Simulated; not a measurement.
Run report: Si$_{8}$N, geometry relaxation (part 1 of 4)

The run: geometry relaxation of Si$_{8}$N (slab, 9 atoms in the cell). Method and program: DFT PBEsol, scalar-relativistic, plane waves, PAW, spin-polarised.

The structure derives from an entry of the Crystallography Open Database. The input holds or restrains some coordinates. Forces given for the steps count only the free coordinates. It belongs to a series of runs on one base structure; here: N put at a top Si site. Figures and captions count atoms from 1; the log counts them from 0 in places.

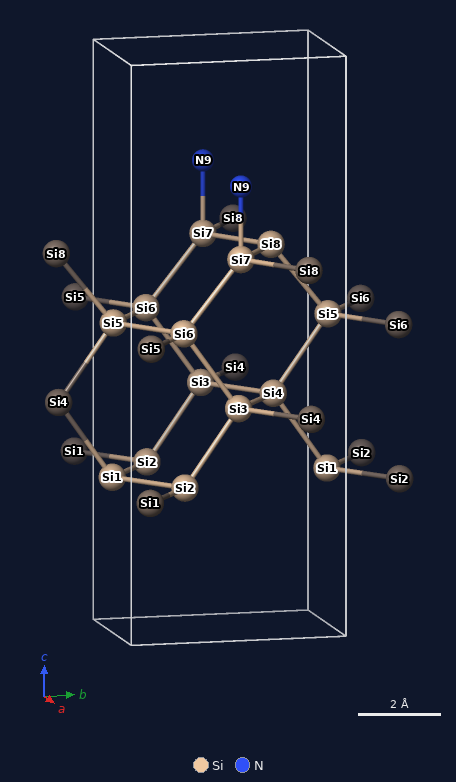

Figure 1. The structure as given in the input (ball-and-stick view of the cell of the calculation, with the vacuum cut short, seen slightly off an axis; neighbours outside the cell are drawn fainter; atoms are numbered from 1 in the order of the input). An atom can appear more than once, as a periodic image.

### The input
```yaml
crystal:
  lattice:
    - [3.8417168286, 0.0, 0.0]
    - [0.0, 5.4330080418, 0.0]
    - [0.0, 0.0, 24.7625752429]
  atoms:
    - { symbol: Si, position: [0.5, 0.0, 0.3432599363] }
    - { symbol: Si, position: [0.0, 0.25, 0.3432599363] }
    - { symbol: Si, position: [0.0, 0.5, 0.4208309642] }
    - { symbol: Si, position: [0.5, 0.75, 0.4208309642] }
    - { symbol: Si, position: [0.5, 0.0046465373, 0.4984925577] }
    - { symbol: Si, position: [0.0, 0.2453534627, 0.4984925577] }
    - { symbol: Si, position: [0.0, 0.5106580662, 0.5707854222] }
    - { symbol: Si, position: [0.5, 0.7393419338, 0.5707854222] }
    - { symbol: "N", position: [0.0, 0.5106580662, 0.644283432], spin: 3.0 }
basis:
  ecutwfc: 420
kpoints:
  mp_grid: { grid: [8, 6, 1] }
hamiltonian:
  xc: pbesol
scf:
  occupations: { method: gaussian, width: 0.05 }
output:
  forces: true
  eigenvalues: true
  populations: true
  write_density: true
  write_potential: true
  elf: true
  volumetric_format: npy
magnetization:
  spin_polarized: true
relax:
  adjacent_minimum: "off"
  f_tol: 0.03
  max_steps: 70
  constraints: [{ sites: [0, 1, 2, 3] }]
efield:
  axis: 3
  dipole_correction: true
  ramp_width: 0.04
```

Run on 2 threads of Intel Xeon (Granite Rapids), 32 GiB of memory available, shared host.

Command:
```bash
dft run input.yaml --threads 2 --pin off --max-ram 5120MiB --backend cpu --events-out ev --progress --plain --runs-dir out
```

### Log
```
Engine: dft, x86_64-unknown-linux-gnu
Pseudopotentials: kind: paw
Pseudopotential: Si, paw, valence charge 4, recommended cutoff 420 eV (normal), Si.paw
Pseudopotential: N, paw, valence charge 5, recommended cutoff 420 eV (normal), N.paw
Functional definition: PBEsol
  exchange = pbesol_x
  correlation = pbesol_c
Crystal: 9 atoms, lattice volume = 516.846 Å³
Basis set: ecut = 420 eV, 10101 PW (Γ), exchange–correlation on 54×80×360 points (8 copies of the dense FFT grid, shifted against one another)
Bands: 29, of which v1, the nominal top of the filled ones, is band 19 counted from 1 (18 counted from 0)
Symmetry: 2 space group operations
k-points: 20 of 48 (time reversal used)
Non-local potential: Si, projectors of the file, l = 0: 2, l = 1: 2, l = 2: 2
Non-local potential: N, projectors of the file, l = 0: 2, l = 1: 2, l = 2: 1
PAW form: soft (Blöchl's): semilocal exchange-correlation on the pseudo side does not see the compensation charge
PAW frozen core: Si, regenerated for the run's functional, and the local potential with it (the file was generated under x = pbe(κ = 0.804, μ = 0.2195149727645171), c = pbe(β = 0.06672455060314922))
PAW frozen core: N, regenerated for the run's functional, and the local potential with it (the file was generated under x = pbe(κ = 0.804, μ = 0.2195149727645171), c = pbe(β = 0.06672455060314922))
PAW one-centre angular grid: Si, 110 points (default); XC on 64 Gauss nodes
PAW one-centre angular grid: N, 110 points (default); XC on 64 Gauss nodes
Initial density: superposition of atomic densities (neutral atoms: chi_scale 0, normalization atom)
Starting moments: Σ|m| = 3 μB on 1 of 9 sites
Initial wavefunctions: pseudopotential atomic-orbital guess
Functional: x = pbesol(κ = 0.804, μ = 0.12345679012345678), c = pbesol(β = 0.046)
SCF iter   1: F=—  HF=-5343.554459 eV  |F-HF|=—  |Δ(HF+E_count)|=         —  Δρ=2.76e-2 (↑1.45e-2 ↓2.76e-2)  dr2=1.15e1  dr2_m=1.13e0  M=1.288 μB ∫|m|=1.816 μB  β_m=0.30  ethr=3.10e-3  p=0.000 e·Å  D=7.53e-9 V/Å  ΔV_dip=-0.00 eV  dr2_dipole=3.41e0  V_vac-E_F(+/−)=6.45/6.45 eV  ⟨swp⟩=10.3  Hψ=8202  notcnv=0  defer=9
efield: sawtooth ramp at fractional position 0.9738 (placed from the atoms, in the widest stretch of the axis that holds none; the zero of the levels goes with the place), width 0.0400; the density the first Hamiltonian is built on has a dipole p = 0.000 e·Å; the dipole correction subtracts the counter field D = 7.53e-9 V/Å, which shifts the + side's vacuum level by -0.00 eV against the − side's; the planar-averaged density in the ramp window peaks in size at 2.6e-8 e/Å³
preconditioner: auto → LDOS  [metal: Δε(μ)=0.009 eV  Ē_g=7.730 eV  σ=0.050 eV  W_gap=0.10  n_scr=44 (ndim 8)  ℏωp=9.8 eV  f_vac=0.562  D(μ)=8.71/eV (n_scr^D=44)]
spin=Collinear: LDOS preconditioning applied to the charge; magnetization (m = ρ↑ − ρ↓) channel mixes plain (no charge-response kernel on spin).
SCF iter   2: F=—  HF=-5343.394869 eV  |F-HF|=—  |Δ(HF+E_count)|=   1.60e-1  Δρ=2.23e-2 (↑9.86e-3 ↓2.23e-2)  dr2=1.06e1  dr2_m=6.77e-1  M=1.083 μB ∫|m|=1.697 μB  β_m=0.30  ethr=3.10e-3  p=-0.032 e·Å  D=-1.12e-2 V/Å  ΔV_dip=0.28 eV  dr2_dipole=3.79e0  V_vac-E_F(+/−)=6.46/6.19 eV  ⟨swp⟩=2.4  Hψ=1927  notcnv=0  defer=60  κ⁻¹=1.0e0(r=1)
SCF iter   3: F=—  HF=-5343.316690 eV  |F-HF|=—  |Δ(HF+E_count)|=   7.82e-2  Δρ=1.91e-2 (↑7.58e-3 ↓1.91e-2)  dr2=1.11e1  dr2_m=4.16e-1  M=0.866 μB ∫|m|=1.601 μB  β_m=0.30  ethr=3.10e-3  p=-0.059 e·Å  D=-2.06e-2 V/Å  ΔV_dip=0.51 eV  dr2_dipole=4.29e0  V_vac-E_F(+/−)=6.51/6.00 eV  ⟨swp⟩=1.2  Hψ=1023  notcnv=0  defer=60  κ⁻¹=2.1e-2(r=2)
SCF iter   4: F=—  HF=-5343.804717 eV  |F-HF|=—  |Δ(HF+E_count)|=   4.88e-1  Δρ=2.21e-2 (↑1.02e-2 ↓2.21e-2)  dr2=1.97e1  dr2_m=4.10e-1  M=0.587 μB ∫|m|=1.255 μB  β_m=0.30  ethr=3.10e-3  p=0.017 e·Å  D=5.80e-3 V/Å  ΔV_dip=-0.14 eV  dr2_dipole=7.19e0  V_vac-E_F(+/−)=6.20/6.34 eV  ⟨swp⟩=3.5  Hψ=2226  notcnv=0  defer=89  κ⁻¹=6.1e-3(r=3)
SCF iter   5: F=—  HF=-5342.710164 eV  |F-HF|=—  |Δ(HF+E_count)|=    1.09e0  Δρ=8.19e-3 (↑8.19e-3 ↓7.07e-3)  dr2=2.50e0  dr2_m=5.67e-2  M=1.133 μB ∫|m|=1.604 μB  β_m=0.30  ethr=3.10e-3  p=-0.230 e·Å  D=-8.04e-2 V/Å  ΔV_dip=1.99 eV  dr2_dipole=7.66e-1  V_vac-E_F(+/−)=6.92/4.93 eV  ⟨swp⟩=3.0  Hψ=2489  notcnv=0  defer=140  κ⁻¹=2.5e-4(r=4)
SCF iter   6: F=—  HF=-5342.802778 eV  |F-HF|=—  |Δ(HF+E_count)|=   9.26e-2  Δρ=8.15e-3 (↑6.84e-3 ↓8.15e-3)  dr2=3.99e0  dr2_m=3.53e-2  M=0.967 μB ∫|m|=1.538 μB  β_m=0.30  ethr=3.10e-3  p=-0.231 e·Å  D=-8.09e-2 V/Å  ΔV_dip=2.00 eV  dr2_dipole=1.31e0  V_vac-E_F(+/−)=6.95/4.95 eV  ⟨swp⟩=1.2  Hψ=1251  notcnv=0  defer=135  κ⁻¹=1.3e-4(r=5)
SCF iter   7: F=—  HF=-5342.811113 eV  |F-HF|=—  |Δ(HF+E_count)|=   8.34e-3  Δρ=8.03e-3 (↑7.08e-3 ↓8.03e-3)  dr2=4.36e0  dr2_m=2.17e-2  M=0.896 μB ∫|m|=1.518 μB  β_m=0.30  ethr=3.10e-3  p=-0.236 e·Å  D=-8.26e-2 V/Å  ΔV_dip=2.04 eV  dr2_dipole=1.43e0  V_vac-E_F(+/−)=6.97/4.92 eV  ⟨swp⟩=1.0  Hψ=1065  notcnv=0  defer=135  κ⁻¹=9.1e-6(r=6)
SCF iter   8: F=—  HF=-5342.825152 eV  |F-HF|=—  |Δ(HF+E_count)|=   1.40e-2  Δρ=8.26e-3 (↑7.44e-3 ↓8.26e-3)  dr2=4.96e0  dr2_m=1.42e-2  M=0.815 μB ∫|m|=1.493 μB  β_m=0.30  ethr=3.10e-3  p=-0.234 e·Å  D=-8.21e-2 V/Å  ΔV_dip=2.03 eV  dr2_dipole=1.65e0  V_vac-E_F(+/−)=6.96/4.93 eV  ⟨swp⟩=1.0  Hψ=1033  notcnv=0  defer=135  κ⁻¹=3.9e-6(r=7)
SCF iter   9: F=—  HF=-5342.841113 eV  |F-HF|=—  |Δ(HF+E_count)|=   1.60e-2  Δρ=8.54e-3 (↑7.68e-3 ↓8.54e-3)  dr2=5.54e0  dr2_m=9.71e-3  M=0.744 μB ∫|m|=1.460 μB  β_m=0.30  ethr=3.10e-3  p=-0.224 e·Å  D=-7.85e-2 V/Å  ΔV_dip=1.94 eV  dr2_dipole=1.85e0  V_vac-E_F(+/−)=6.89/4.95 eV  ⟨swp⟩=1.0  Hψ=1033  notcnv=0  defer=135  κ⁻¹=2.9e-6(r=8)
SCF iter  10: F=—  HF=-5342.824085 eV  |F-HF|=—  |Δ(HF+E_count)|=   1.70e-2  Δρ=8.42e-3 (↑7.98e-3 ↓8.42e-3)  dr2=5.75e0  dr2_m=6.41e-3  M=0.698 μB ∫|m|=1.443 μB  β_m=0.30  ethr=3.10e-3  p=-0.220 e·Å  D=-7.69e-2 V/Å  ΔV_dip=1.90 eV  dr2_dipole=1.92e0  V_vac-E_F(+/−)=6.84/4.93 eV  ⟨swp⟩=1.0  Hψ=1080  notcnv=0  defer=135  κ⁻¹=2.0e-6(r=8)
SCF iter  11: F=—  HF=-5342.894173 eV  |F-HF|=—  |Δ(HF+E_count)|=   7.01e-2  Δρ=9.80e-3 (↑8.15e-3 ↓9.80e-3)  dr2=7.97e0  dr2_m=7.81e-3  M=0.601 μB ∫|m|=1.346 μB  β_m=0.30  ethr=3.10e-3  p=-0.174 e·Å  D=-6.09e-2 V/Å  ΔV_dip=1.51 eV  dr2_dipole=2.89e0  V_vac-E_F(+/−)=6.60/5.09 eV  ⟨swp⟩=1.0  Hψ=1032  notcnv=0  defer=135  κ⁻¹=1.4e-6(r=8)
SCF iter  12: F=—  HF=-5342.908221 eV  |F-HF|=—  |Δ(HF+E_count)|=   1.40e-2  Δρ=9.81e-3 (↑8.94e-3 ↓9.81e-3)  dr2=7.96e0  dr2_m=4.05e-3  M=0.576 μB ∫|m|=1.321 μB  β_m=0.30  ethr=3.10e-3  p=-0.191 e·Å  D=-6.67e-2 V/Å  ΔV_dip=1.65 eV  dr2_dipole=2.97e0  V_vac-E_F(+/−)=6.75/5.10 eV  ⟨swp⟩=1.0  Hψ=1174  notcnv=0  defer=135  κ⁻¹=1.1e-6(r=8)
SCF iter  13: F=—  HF=-5342.926031 eV  |F-HF|=—  |Δ(HF+E_count)|=   1.78e-2  Δρ=9.26e-3 (↑8.80e-3 ↓9.26e-3)  dr2=7.74e0  dr2_m=2.19e-3  M=0.556 μB ∫|m|=1.293 μB  β_m=0.30  ethr=3.10e-3  p=-0.197 e·Å  D=-6.89e-2 V/Å  ΔV_dip=1.71 eV  dr2_dipole=2.82e0  V_vac-E_F(+/−)=6.76/5.05 eV  ⟨swp⟩=1.0  Hψ=1090  notcnv=0  defer=135  κ⁻¹=5.2e-5(r=8)
SCF iter  14: F=—  HF=-5342.905654 eV  |F-HF|=—  |Δ(HF+E_count)|=   2.04e-2  Δρ=8.88e-3 (↑8.88e-3 ↓8.76e-3)  dr2=7.40e0  dr2_m=1.45e-3  M=0.540 μB ∫|m|=1.283 μB  β_m=0.30  ethr=3.10e-3  p=-0.210 e·Å  D=-7.34e-2 V/Å  ΔV_dip=1.82 eV  dr2_dipole=2.68e0  V_vac-E_F(+/−)=6.83/5.01 eV  ⟨swp⟩=1.0  Hψ=1076  notcnv=0  defer=135  κ⁻¹=4.4e-4(r=8)
SCF iter  15: F=—  HF=-5342.876240 eV  |F-HF|=—  |Δ(HF+E_count)|=   2.94e-2  Δρ=8.91e-3 (↑8.91e-3 ↓8.07e-3)  dr2=6.77e0  dr2_m=2.10e-3  M=0.530 μB ∫|m|=1.296 μB  β_m=1.00  ethr=3.10e-3  p=-0.226 e·Å  D=-7.92e-2 V/Å  ΔV_dip=1.96 eV  dr2_dipole=2.44e0  V_vac-E_F(+/−)=6.94/4.98 eV  ⟨swp⟩=1.0  Hψ=1061  notcnv=0  defer=135  κ⁻¹=1.3e-4(r=8)
SCF iter  16: F=—  HF=-5342.925078 eV  |F-HF|=—  |Δ(HF+E_count)|=   4.88e-2  Δρ=9.57e-3 (↑9.57e-3 ↓9.15e-3)  dr2=8.36e0  dr2_m=8.48e-4  M=0.498 μB ∫|m|=1.197 μB  β_m=1.00  ethr=3.10e-3  p=-0.221 e·Å  D=-7.75e-2 V/Å  ΔV_dip=1.92 eV  dr2_dipole=3.02e0  V_vac-E_F(+/−)=6.91/4.99 eV  ⟨swp⟩=1.0  Hψ=1050  notcnv=0  defer=135  κ⁻¹=1.1e-4(r=8)
SCF iter  17: F=—  HF=-5342.631631 eV  |F-HF|=—  |Δ(HF+E_count)|=   2.93e-1  Δρ=7.09e-3 (↑7.09e-3 ↓1.74e-3)  dr2=1.17e0  dr2_m=5.28e-2  M=0.589 μB ∫|m|=1.475 μB  β_m=1.00  ethr=3.10e-3  p=-0.266 e·Å  D=-9.31e-2 V/Å  ΔV_dip=2.31 eV  dr2_dipole=4.07e-1  V_vac-E_F(+/−)=7.22/4.92 eV  ⟨swp⟩=2.0  Hψ=1205  notcnv=0  defer=135  κ⁻¹=8.7e-6(r=8)
SCF iter  18: F=—  HF=-5342.722907 eV  |F-HF|=—  |Δ(HF+E_count)|=   9.13e-2  Δρ=5.63e-3 (↑3.41e-3 ↓5.63e-3)  dr2=2.69e-1  dr2_m=8.30e-2  M=0.890 μB ∫|m|=1.820 μB  β_m=1.00  ethr=3.10e-3  p=-0.294 e·Å  D=-1.03e-1 V/Å  ΔV_dip=2.55 eV  dr2_dipole=8.26e-2  V_vac-E_F(+/−)=7.37/4.83 eV  ⟨swp⟩=1.4  Hψ=1500  notcnv=0  defer=132  κ⁻¹=2.5e-5(r=8)
SCF iter  19: F=—  HF=-5342.821973 eV  |F-HF|=—  |Δ(HF+E_count)|=   9.91e-2  Δρ=1.99e-3 (↑1.99e-3 ↓1.70e-3)  dr2=1.03e-2  dr2_m=1.47e-2  M=0.901 μB ∫|m|=2.077 μB  β_m=1.20  ethr=7.26e-4  p=-0.251 e·Å  D=-8.79e-2 V/Å  ΔV_dip=2.18 eV  dr2_dipole=3.95e-4  V_vac-E_F(+/−)=7.02/4.84 eV  ⟨swp⟩=2.1  Hψ=2010  notcnv=0  defer=138
Mixer restart at iter 19: flushing history
spin-set hold released at iteration 19 (site moments' squared step at or under half its running peak, from the soft ceiling on): the magnetisation degrees of freedom join the quasi-Newton model from the next iteration; the mixer history was flushed
SCF iter  20: F=—  HF=-5342.847050 eV  |F-HF|=—  |Δ(HF+E_count)|=   2.51e-2  Δρ=1.16e-3 (↑1.16e-3 ↓9.67e-4)  dr2=9.14e-3  dr2_m=4.09e-3  M=0.862 μB ∫|m|=2.335 μB  β_m=0.50  ethr=2.80e-5  p=-0.250 e·Å  D=-8.76e-2 V/Å  ΔV_dip=2.17 eV  dr2_dipole=5.63e-6  V_vac-E_F(+/−)=7.00/4.83 eV  ⟨swp⟩=2.3  Hψ=2203  notcnv=0  defer=139
density mixer auto → msr1: a metal under ldos (density of states about μ 0.88 of a free-electron gas's, 44 screened modes)
SCF iter  21: F=—  HF=-5342.866615 eV  |F-HF|=—  |Δ(HF+E_count)|=   1.96e-2  Δρ=9.62e-4 (↑9.62e-4 ↓8.41e-4)  dr2=6.23e-3  dr2_m=3.42e-3  M=0.848 μB ∫|m|=2.421 μB  β_m=0.75  ethr=2.47e-5  p=-0.248 e·Å  D=-8.68e-2 V/Å  ΔV_dip=2.15 eV  dr2_dipole=5.42e-5  V_vac-E_F(+/−)=6.97/4.82 eV  ⟨swp⟩=2.7  Hψ=1721  notcnv=0  defer=136
SCF iter  22: F=—  HF=-5342.884254 eV  |F-HF|=—  |Δ(HF+E_count)|=   1.76e-2  Δρ=5.48e-4 (↑4.87e-4 ↓5.48e-4)  dr2=3.91e-3  dr2_m=1.08e-3  M=0.847 μB ∫|m|=2.637 μB  β_m=0.88  ethr=1.68e-5  p=-0.243 e·Å  D=-8.51e-2 V/Å  ΔV_dip=2.11 eV  dr2_dipole=2.00e-5  V_vac-E_F(+/−)=6.90/4.79 eV  ⟨swp⟩=2.0  Hψ=2016  notcnv=0  defer=136
SCF iter  23: F=—  HF=-5342.888751 eV  |F-HF|=—  |Δ(HF+E_count)|=   4.50e-3  Δρ=3.51e-4 (↑3.51e-4 ↓3.45e-4)  dr2=4.21e-4  dr2_m=5.33e-4  M=0.882 μB ∫|m|=2.748 μB  β_m=0.94  ethr=1.06e-5  p=-0.241 e·Å  D=-8.43e-2 V/Å  ΔV_dip=2.09 eV  dr2_dipole=1.05e-5  V_vac-E_F(+/−)=6.87/4.78 eV  ⟨swp⟩=2.0  Hψ=1730  notcnv=0  defer=136
SCF iter  24: F=—  HF=-5342.892812 eV  |F-HF|=—  |Δ(HF+E_count)|=   4.06e-3  Δρ=2.07e-4 (↑2.07e-4 ↓1.75e-4)  dr2=1.90e-4  dr2_m=1.58e-4  M=0.922 μB ∫|m|=2.876 μB  β_m=0.97  ethr=1.14e-6  p=-0.240 e·Å  D=-8.39e-2 V/Å  ΔV_dip=2.08 eV  dr2_dipole=8.35e-6  V_vac-E_F(+/−)=6.85/4.77 eV  ⟨swp⟩=3.0  Hψ=2472  notcnv=0  defer=135
SCF iter  25: F=—  HF=-5342.893705 eV  |F-HF|=—  |Δ(HF+E_count)|=   8.94e-4  Δρ=1.13e-4 (↑8.70e-5 ↓1.13e-4)  dr2=1.38e-4  dr2_m=3.58e-5  M=0.939 μB ∫|m|=2.915 μB  β_m=0.92  ethr=5.14e-7  p=-0.240 e·Å  D=-8.39e-2 V/Å  ΔV_dip=2.08 eV  dr2_dipole=1.69e-6  V_vac-E_F(+/−)=6.85/4.77 eV  ⟨swp⟩=3.5  Hψ=2353  notcnv=0  defer=135
SCF iter  26: F=—  HF=-5342.893944 eV  |F-HF|=—  |Δ(HF+E_count)|=   2.39e-4  Δρ=5.33e-5 (↑4.37e-5 ↓5.33e-5)  dr2=6.87e-5  dr2_m=7.40e-6  M=0.948 μB ∫|m|=2.942 μB  β_m=0.90  ethr=3.72e-7  p=-0.240 e·Å  D=-8.42e-2 V/Å  ΔV_dip=2.08 eV  dr2_dipole=1.10e-5  V_vac-E_F(+/−)=6.85/4.77 eV  ⟨swp⟩=2.5  Hψ=1828  notcnv=0  defer=137
SCF iter  27: F=—  HF=-5342.893981 eV  |F-HF|=—  |Δ(HF+E_count)|=   3.65e-5  Δρ=1.99e-5 (↑1.99e-5 ↓1.75e-5)  dr2=1.80e-5  dr2_m=9.90e-7  M=0.951 μB ∫|m|=2.957 μB  β_m=0.95  ethr=6.08e-8  p=-0.240 e·Å  D=-8.42e-2 V/Å  ΔV_dip=2.08 eV  dr2_dipole=5.34e-6  V_vac-E_F(+/−)=6.85/4.76 eV  ⟨swp⟩=23.3  Hψ=14074  notcnv=0
SCF iter  28: F=-5342.893981 eV  HF=-5342.893984 eV  |F-HF|=2.52e-6  |Δ(HF+E_count)|=   3.12e-6  Δρ=9.53e-6 (↑9.53e-6 ↓8.35e-6)  dr2=3.28e-6  dr2_m=1.58e-7  M=0.952 μB ∫|m|=2.961 μB  ethr=4.87e-8  p=-0.240 e·Å  D=-8.42e-2 V/Å  ΔV_dip=2.08 eV  dr2_dipole=2.91e-7  V_vac-E_F(+/−)=6.85/4.76 eV  ⟨swp⟩=14.8  Hψ=10709  notcnv=0
SCF 1 converged in 28 iterations: F = -5342.893981 eV  dr2 = 3.28e-6
  greatest PAW one-centre occupation: 0.848 electrons in one spin orbital (limit 2), on the N atom at site 8 (counted from 0), in its partial waves of l = 0
relax step   1: F+E_penalty+E_count = -5342.89398115 eV  Δ(F+E_penalty+E_count) = +0.000e0 eV  max|allowed force component| = 1.699e0 eV/Å  Δτ_max = 0.0000 Å  (28 SCF iters, dr2 threshold 2.25e-5 eV, accepted)
Initial density: handed on by an earlier stage of this run
Starting moments: Σ|m| = 3 μB on 1 of 9 sites; this step starts from the density that it was given
Initial wavefunctions: those handed on with the density
iter 1 solved again at ethr=1.25e-4 eV; its pass at ethr=3.10e-3 eV (dr2=4.62e-2 eV) is discarded
```

Timing: the PBEsol relaxation behind this (9 atoms in its input) took 13 min (wall time) on 2 threads of Intel Xeon 6975P-C (Granite Rapids). The machine was shared with other jobs. The program was a development build.
